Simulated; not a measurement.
**NH₂O (doublet): trial inputs and their diagnosis at a displaced geometry (v1)**

2 inputs are run for NH₂O (doublet) as typed; the log has to tell whether the result can be used and what must change.

Computed with an electronic-structure code, Gaussian basis. Level: the settings change from run to run.

18 further runs of the same task are left out: 9 that didn't finish, 9 set aside as unsound or not needed.

**1. What is computed**

The geometry is a PBE0/def2-TZVP stationary point (not a proven minimum) with its atoms shifted at random (size 0.040 Å).

4 atoms, charge 0, spin multiplicity 2.

Atoms are counted from 1 here; the program's logs count them from 0.

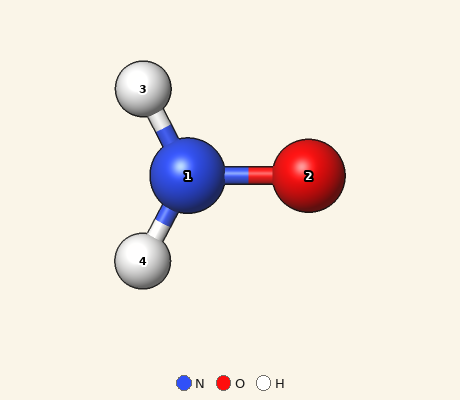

The geometry (nitrogen blue, oxygen red, hydrogen white); atoms are numbered from 1 in the order of the file.

**2. Input 1**

Contents of in.yaml:

```yaml
crystal:
  periodic: [false, false, false]
  atoms:
    - {symbol: N, position_ang: [0.000684, 0.007325, 0.606437]}
    - {symbol: O, position_ang: [-0.000149, -0.008817, -0.666666]}
    - {symbol: H, position_ang: [0.047815, 0.926713, 1.062576]}
    - {symbol: H, position_ang: [-0.054962, -0.888542, 1.092379]}
basis:
  gaussian: {orbitals: "6-31++G**", point_charges: [{charge: -0.50, position_ang: [4.066, 0.907, 0.263]}]}
magnetization: {spin_polarized: false, initial_magnetization: 1}
correlation: {active_space: {window: {electrons: 40, orbitals: 30}}}
```

Started as:

```console
> dft run in.yaml --threads 1 --pin off --events-out ev --progress --plain --max-ram 2393MiB
```

Output:

```text
Functional definition: HF
  name "HF"
  cite "Fock, Z. Phys. 61, 126 (1930) doi:10.1007/BF01340294"
  parent pbe
  exchange = exact_x
  correlation = 0
454 factors; integrals over basis functions are off by at most 1.6e-3 eV
mean field evaluation 1: about -3546.5342 eV, gradient 2.5e1 eV
mean field evaluation 2: about -3546.5605 eV, gradient 2.5e1 eV
mean field evaluation 4: about -3548.0399 eV, gradient 2.7e0 eV
mean field evaluation 8: about -3548.1696 eV, gradient 1.2e0 eV
mean field -3548.19256441 eV, -130.3936716907 hartree, gradient 7.3e-6 eV, S^2 0.750000; 0 other end points of the search recorded, 0 dependent functions left out
reference -3548.19256441 eV, -130.3936716907 hartree; 9, 8 occupied and 41, 42 virtual orbitals, 454 factors
Error: 40 electrons in 30 orbitals form no window around the highest filled level of the reference
```

Wall time 0.36 s (1 thread of Intel Xeon Platinum 8259CL at 2.50GHz, shared host).

What is wrong: The run stopped with an error. The active window can't be built from these electrons and orbitals. Cure: choose counts that fit the spin, the electrons and the basis.

**3. Input 2**

Contents of in.yaml:

```yaml
crystal:
  periodic: [false, false, false]
  atoms:
    - {symbol: N, position_ang: [0.000684, 0.007325, 0.606437]}
    - {symbol: O, position_ang: [-0.000149, -0.008817, -0.666666]}
    - {symbol: H, position_ang: [0.047815, 0.926713, 1.062576]}
    - {symbol: H, position_ang: [-0.054962, -0.888542, 1.092379]}
basis:
  gaussian: {orbitals: cc-pVDZ, fitting: {mean_field: def2-universal-jkfit}}
magnetization: {spin_polarized: false, initial_magnetization: 2}
correlation: {method: ccsd_t, electrons: outside_noble_gas}
accuracy: high
scf: {lower_state_search: light}
output: {forces: true}
```

Launched as before.

Output:

```text
Error: a molecule whose nuclei and cores have a total charge of 17 cannot have a net charge of 0 together with 2 unpaired electrons
```

It took 0.03 s on 1 thread of Intel Xeon Platinum 8259CL at 2.50GHz, shared host.

Diagnosis: The run was refused. The number of unpaired electrons doesn't fit the electron count. Cure: make charge and initial_magnetization agree.

**4. Summary**

```csv
input,level,ended,cause,time
1,"CASSCF(40,30)/6-31++G**",stopped by an error,the active window can't be built from these electrons and orbitals,0.36 s
2,CCSD(T) on ROHF/cc-pVDZ,refused,the number of unpaired electrons doesn't fit the electron count,0.03 s
```

1 stopped by an error, 1 refused.
